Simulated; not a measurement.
## Single-point calculation of Sn

The run: single-point calculation of Sn (I4₁/amd, 8 atoms in the cell). Method and program: DFT r2SCAN, scalar-relativistic, plane waves, PAW, no spin polarisation.

The structure derives from a Materials Project entry. It belongs to a series of runs on one base structure; here: the relaxed cell repeated 4 times. Figures and captions count atoms from 1; the log counts them from 0 in places.

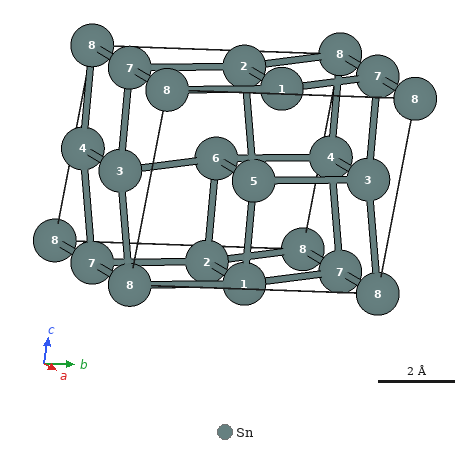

The structure as given in the input (ball-and-stick view of the cell of the calculation, seen slightly off an axis; atoms are numbered from 1 in the order of the input). An atom can appear more than once, as a periodic image.

**Key numbers**

| quantity | value |
| --- | --- |
| outcome | converged |
| space group (tolerance 0.01 Å) | I4₁/amd (141) |
| electrons treated | 112 |
| free energy | −48308.1400 eV |
| Fermi energy | 10.390 eV |
| gap on the k-point mesh | none (metallic) |
| pressure | −0.10 GPa |
| largest force (length of the vector) | under 0.001 eV/Å |
| hardware | 1 thread of Intel Xeon @ 2.50GHz (Skylake/Cascade Lake), 189 GiB of memory available, shared host |
| wall time | 4.9 min |
| peak memory | 1.7 GiB |

**The input**
```yaml
crystal:
  lattice:
    - [0.0, 0.0, -6.3972079556]
    - [5.8802809106, 0.0, -3.1986039778]
    - [0.0, -5.8802809106, -3.1986039778]
  atoms:
    - { symbol: Sn, position: [0.875, 0.5, 0.0] }
    - { symbol: Sn, position: [0.375, 0.5, 0.0] }
    - { symbol: Sn, position: [0.625, 0.0, 0.5] }
    - { symbol: Sn, position: [0.125, 0.0, 0.5] }
    - { symbol: Sn, position: [0.75, 0.5, 0.5] }
    - { symbol: Sn, position: [0.25, 0.5, 0.5] }
    - { symbol: Sn, position: [0.5, 0.0, 0.0] }
    - { symbol: Sn, position: [0.0, 0.0, 0.0] }
basis:
  ecutwfc: 500
kpoints:
  mp_grid: { grid: [10, 10, 10] }
hamiltonian:
  xc: r2scan
scf:
  occupations: { method: gaussian, width: 0.15 }
output:
  forces: true
  stress: true
  eigenvalues: true
  write_density: true
  write_potential: true
  elf: true
  volumetric_format: npy
```

Launched with:
```bash
dft run input.yaml --threads 1 --pin off --max-ram 2560MiB --backend cpu --events-out ev --progress --plain --runs-dir out
```

**Output**
```
Engine: dft, x86_64-unknown-linux-gnu
Pseudopotentials: kind: paw
Pseudopotential: Sn, paw, valence charge 14, recommended cutoff 500 eV (meta_gga), Sn.paw
Functional definition: r2SCAN
  parameter k0 = 0.174
  parameter k1 = 0.065
  parameter a1 = 4.9479
  exchange = r2scan_x(k0 = k0, k1 = k1, a1 = a1)
  correlation = r2scan_c
Crystal: 8 atoms, lattice volume = 221.201 Å³
Basis set: ecut = 500 eV, 5623 PW (Γ), exchange–correlation on 192×200×200 points (64 copies of the dense FFT grid, shifted against one another)
Bands: 68, of which v1, the nominal top of the filled ones, is band 56 counted from 1 (55 counted from 0)
Symmetry: 64 space group operations
Space group: I41/amd (ITA 141), of the structure as read, at distance tolerance 6.0e-5 Å
k-points: 102 of 1000
Non-local potential: Sn, projectors of the file, l = 0: 2, l = 1: 2, l = 2: 2, l = 3: 2
PAW form: soft (Blöchl's): semilocal exchange-correlation on the pseudo side does not see the compensation charge
PAW frozen core: Sn, regenerated for the run's functional (the file was generated under x = pbe(κ = 0.804, μ = 0.2195149727645171), c = pbe(β = 0.06672455060314922))
PAW one-centre angular grid: Sn, 590 points (default); XC on 249 of its mesh's 2787 points in the sphere
Initial density: superposition of atomic densities (neutral atoms: chi_scale 0, normalization atom), corrected by the library's trained network
Initial wavefunctions: pseudopotential atomic-orbital guess
Functional: x = r2scan, c = r2scan; τ floored in thin density (d = 2e-4 eV/Å³)
SCF iter   1: F=—  HF=-48308.060443 eV  |F-HF|=—  |Δ(HF+E_count)|=         —  Δρ=5.27e-3  dr2=2.65e-2  dr2_τ=6.52e-3  ethr=1.77e-3  ⟨swp⟩=7.5  Hψ=30177  notcnv=0  defer=4
preconditioner: auto → Kerker (q_TF=auto, 2.436 Å⁻¹)  [metal: Δε(μ)=0.016 eV  Ē_g=20.201 eV  σ=0.150 eV  W_gap=0.06  n_scr=54 (ndim 8)  ℏωp=26.4 eV  f_vac=0.000  D(μ)=3.67/eV (n_scr^D=16)]
SCF iter   2: F=—  HF=-48308.136619 eV  |F-HF|=—  |Δ(HF+E_count)|=   7.62e-2  Δρ=2.82e-3  dr2=8.92e-3  dr2_τ=1.51e-4  ethr=2.36e-5  ⟨swp⟩=2.1  Hψ=13589  notcnv=0  defer=7
SCF iter   3: F=—  HF=-48308.139867 eV  |F-HF|=—  |Δ(HF+E_count)|=   3.25e-3  Δρ=6.74e-4  dr2=8.30e-4  dr2_τ=2.13e-5  ethr=7.96e-6  ⟨swp⟩=2.0  Hψ=8101  notcnv=0  defer=7
SCF iter   4: F=—  HF=-48308.140099 eV  |F-HF|=—  |Δ(HF+E_count)|=   2.32e-4  Δρ=1.87e-4  dr2=7.33e-5  dr2_τ=8.72e-7  ethr=7.41e-7  ⟨swp⟩=2.0  Hψ=12184  notcnv=0  defer=7
SCF iter   5: F=—  HF=-48308.140034 eV  |F-HF|=—  |Δ(HF+E_count)|=   6.50e-5  Δρ=6.17e-5  dr2=1.03e-5  dr2_τ=6.98e-8  ethr=6.54e-8  ⟨swp⟩=2.0  Hψ=8088  notcnv=0  defer=7
SCF iter   6: F=—  HF=-48308.140041 eV  |F-HF|=—  |Δ(HF+E_count)|=   6.58e-6  Δρ=1.19e-5  dr2=2.29e-7  dr2_τ=4.78e-9  ethr=9.17e-9  ⟨swp⟩=2.1  Hψ=8653  notcnv=0  defer=7
SCF iter   7: F=-48308.140041 eV  HF=-48308.140041 eV  |F-HF|=6.88e-9  |Δ(HF+E_count)|=   2.71e-7  Δρ=2.38e-6  dr2=1.28e-8  dr2_τ=1.03e-10  ethr=8.93e-11  ⟨swp⟩=14.5  Hψ=49803  notcnv=0
SCF 1 converged in 7 iterations: F = -48308.140041 eV  dr2 = 1.28e-8
  greatest PAW one-centre occupation: 0.990 electrons in one spin orbital (limit 2), on the Sn atom at site 7 (counted from 0), in its partial waves of l = 2
SCF converged after 7 iterations
Free energy (F): -48308.140041 eV
Harris-Foulkes:  -48308.140041 eV  (|F-HF|=6.88e-9)
Internal energy: -48308.099548 eV  (E = F + TS)
E sigma→0 (E₀):  -48308.119794 eV
Entropy (-TS):   -0.040493 eV (-5.062 meV/atom)
Fermi energy:    10.390330 eV
--- Per-component energies (eV) ---
  E_band       = -758.089927
  E_kinetic    = 1489.898712
  E_local      = -6906.475009  (includes V_loc(G=0)·N_el)
  E_nonlocal   = -262.613216
  E_hartree    = 4306.802118
  E_xc         = -2996.864725
  E_vxc        = -835.161876  (∫ρ·V_xc dr)
  E_paw        = -33273.767568  (= ΣΔE_a)
  E_vpaw       = -2910.432184  (= ΣTr[D̂ρ^β])
  E_aug_tail   = -0.000003  (compensation charges beyond the density's cutoff)
  E_vtau       = 53.097461  (kinetic-family band-sum trace: ∫τ·v_τ [+ j·A + Jᵃ·Aᵃ] dr)
  E_ewald      = -10670.962417
  E_core_change = 5.882559  (= ΣΔE_core)
  E_smearing   = -0.040493  (= −TS)
  E_closure    = -0.000000  (closes the sum)
  Σ components = -48308.140041   (vs F -48308.140041, Δ=0.00e0)
--- Forces (eV/Å), atoms counted from 1 ---
  atom   1  Sn    -0.00000000    -0.00000000    -0.00000000
  atom   2  Sn    -0.00000000     0.00000000     0.00000000
  atom   3  Sn     0.00000000     0.00000000     0.00000000
  atom   4  Sn     0.00000000    -0.00000000    -0.00000000
  atom   5  Sn     0.00000000     0.00000000     0.00000000
  atom   6  Sn    -0.00000000     0.00000000    -0.00000000
  atom   7  Sn    -0.00000000     0.00000000    -0.00000000
  atom   8  Sn     0.00000000     0.00000000     0.00000000
  max |Σ_I F_I| component: 2.08e-17 eV/Å
--- Stress (GPa, compression-positive) ---
        0.009375       0.000000      -0.000000
       -0.000000       0.009375      -0.000000
       -0.000000       0.000000      -0.313296
  P = ⅓ Tr σ = -0.0982 GPa (-0.982 kbar)
--- Band table (eV; the first three rows and the last of 102) ---
  k-point 0: bands = ["-11.9938", "-11.9226", "-11.9226", "-11.9096", "-11.8944", "-11.8944", "-11.8944", "-11.8944", "-11.8644", "-11.8553", "-11.8228", "-11.8228", "-11.8228", "-11.8228", "-11.7250", "-11.7250", "-11.7173", "-11.7173", "-11.7173", "-11.7173", "-11.7133", "-11.7133", "-11.7005", "-11.7005", "-11.6976", "-11.6976", "-11.6909", "-11.6909", "-11.6865", "-11.6865", "-11.6245", "-11.6245", "-11.6245", "-11.6245", "-11.6018", "-11.5915", "-11.5915", "-11.5915", "-11.5915", "-11.4912", "-1.1284", "2.5616", "2.5616", "4.2358", "4.2358", "4.2358", "4.2358", "5.4657", "5.4657", "6.6709", "6.7378", "6.7378", "6.7378", "6.7378", "8.2817", "8.2817", "13.7702", "14.0379", "14.0379", "14.0379", "14.0379", "14.5619", "14.5619", "14.5619", "14.5619", "15.7057", "15.7057", "16.8402"]
  k-point 1: bands = ["-11.9896", "-11.9229", "-11.9218", "-11.9103", "-11.9101", "-11.9101", "-11.8762", "-11.8762", "-11.8609", "-11.8580", "-11.8280", "-11.8280", "-11.8128", "-11.8128", "-11.7460", "-11.7368", "-11.7368", "-11.7243", "-11.7180", "-11.7115", "-11.7004", "-11.7004", "-11.6983", "-11.6983", "-11.6968", "-11.6910", "-11.6880", "-11.6857", "-11.6822", "-11.6807", "-11.6531", "-11.6531", "-11.6099", "-11.6099", "-11.6043", "-11.5963", "-11.5963", "-11.5796", "-11.5796", "-11.4956", "-1.0818", "2.2965", "2.6072", "3.9028", "3.9028", "4.5678", "4.5678", "5.5114", "5.8285", "6.2438", "6.5257", "6.5257", "7.1100", "7.1100", "8.1585", "8.8118", "13.0750", "13.0750", "13.9740", "14.0825", "14.0825", "14.5434", "14.5434", "14.9314", "14.9314", "15.7312", "15.7403", "16.0995"]
  k-point 2: bands = ["-11.9774", "-11.9237", "-11.9195", "-11.9195", "-11.9195", "-11.9120", "-11.8654", "-11.8611", "-11.8611", "-11.8508", "-11.8300", "-11.8300", "-11.7963", "-11.7963", "-11.7800", "-11.7556", "-11.7556", "-11.7302", "-11.7218", "-11.7067", "-11.7003", "-11.6998", "-11.6958", "-11.6914", "-11.6878", "-11.6878", "-11.6829", "-11.6813", "-11.6813", "-11.6803", "-11.6649", "-11.6645", "-11.6115", "-11.6058", "-11.6058", "-11.5982", "-11.5982", "-11.5660", "-11.5660", "-11.5082", "-0.9418", "1.7308", "2.7443", "3.6222", "3.6222", "4.7967", "4.7967", "5.5280", "5.6472", "6.5880", "6.5880", "6.6862", "7.5639", "7.5639", "7.8377", "9.8351", "11.9086", "11.9086", "13.7711", "13.7711", "14.4510", "14.4510", "14.5363", "14.7603", "14.8816", "14.8816", "15.7977", "15.8434"]
  k-point 101: bands = ["-11.9192", "-11.9192", "-11.8994", "-11.8994", "-11.8417", "-11.8417", "-11.8285", "-11.8285", "-11.8262", "-11.8262", "-11.8223", "-11.8223", "-11.8007", "-11.8007", "-11.7882", "-11.7882", "-11.7463", "-11.7463", "-11.7401", "-11.7401", "-11.7237", "-11.7237", "-11.7226", "-11.7226", "-11.6822", "-11.6822", "-11.6811", "-11.6811", "-11.6609", "-11.6609", "-11.6599", "-11.6599", "-11.6495", "-11.6495", "-11.6479", "-11.6479", "-11.5912", "-11.5912", "-11.5679", "-11.5679", "0.8142", "0.8142", "1.2660", "1.2660", "4.3052", "4.3052", "4.7705", "4.7705", "7.4006", "7.4006", "7.7803", "7.7803", "9.5207", "9.5207", "10.0800", "10.0800", "11.0428", "11.0428", "12.0885", "12.0885", "13.1489", "13.1489", "13.5614", "13.5614", "14.2097", "14.2097", "15.4608", "15.4608"]
```

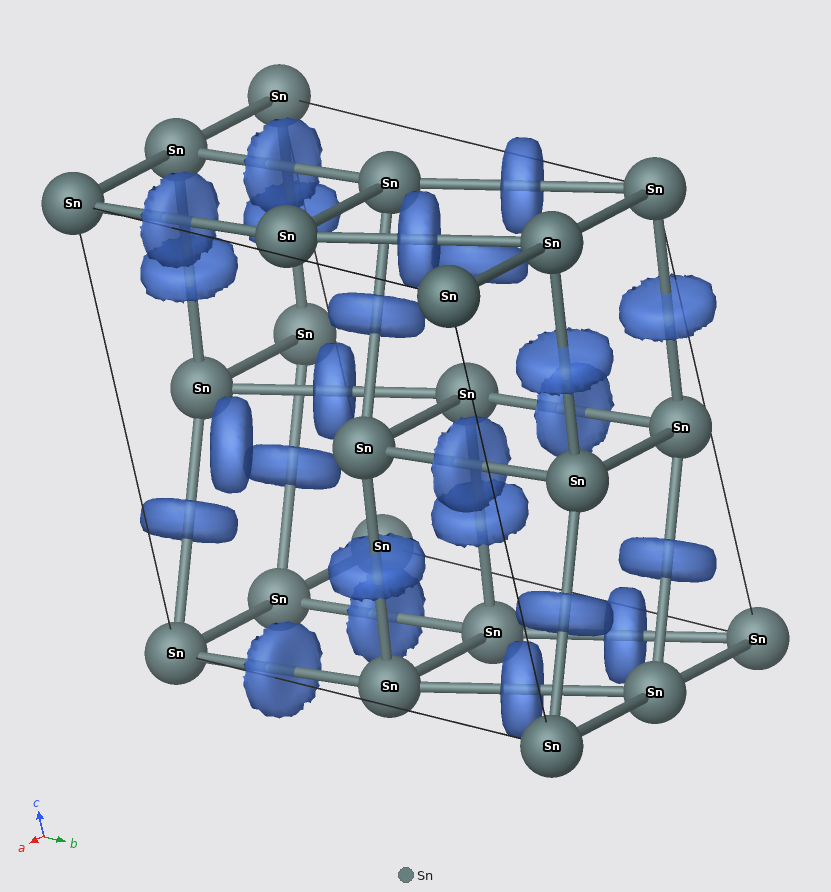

Isosurface of the electron localisation function at 0.5 (blue), seen slightly off an axis. Core shells and regions of very low density are left out. Sticks mark near contacts. The outline is the calculation cell. Sn–Sn (3.20 Å): the ELF is about 0.45 at the midpoint, which marks metallic bonding. The fields are those of the smooth PAW valence density.

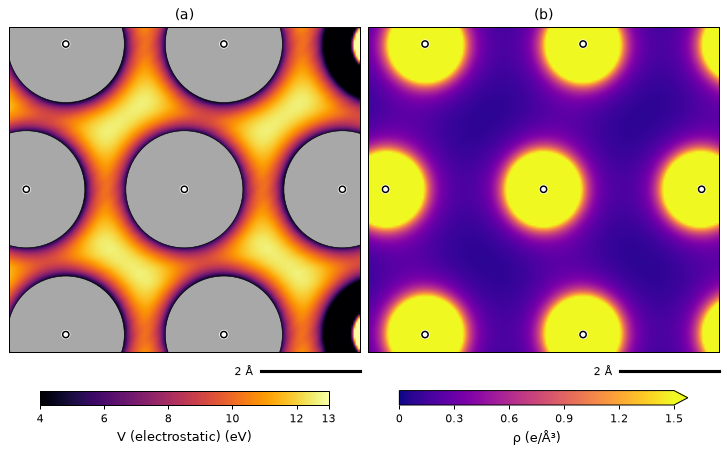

(a) electrostatic potential energy of an electron; (b) valence pseudo-density on the (010) plane of the calculation cell. Circles mark the nuclei in the plane (Sn). Grey discs, where drawn, cover atomic cores. Atoms in the plane: Sn. Sn–Sn (3.05 Å): ρ is about 0.25 e/Å³ halfway. Sn–Sn (3.20 Å): the density is about 0.19 e/Å³ at the midpoint. Away from the nuclei the density in this plane falls to 0.08 e/Å³ at its lowest. Outside the cores the potential energy rises away from the atoms and is highest about 1.9 Å from the nearest atoms; outside the discs it spans about 8 eV, and its zero is arbitrary.
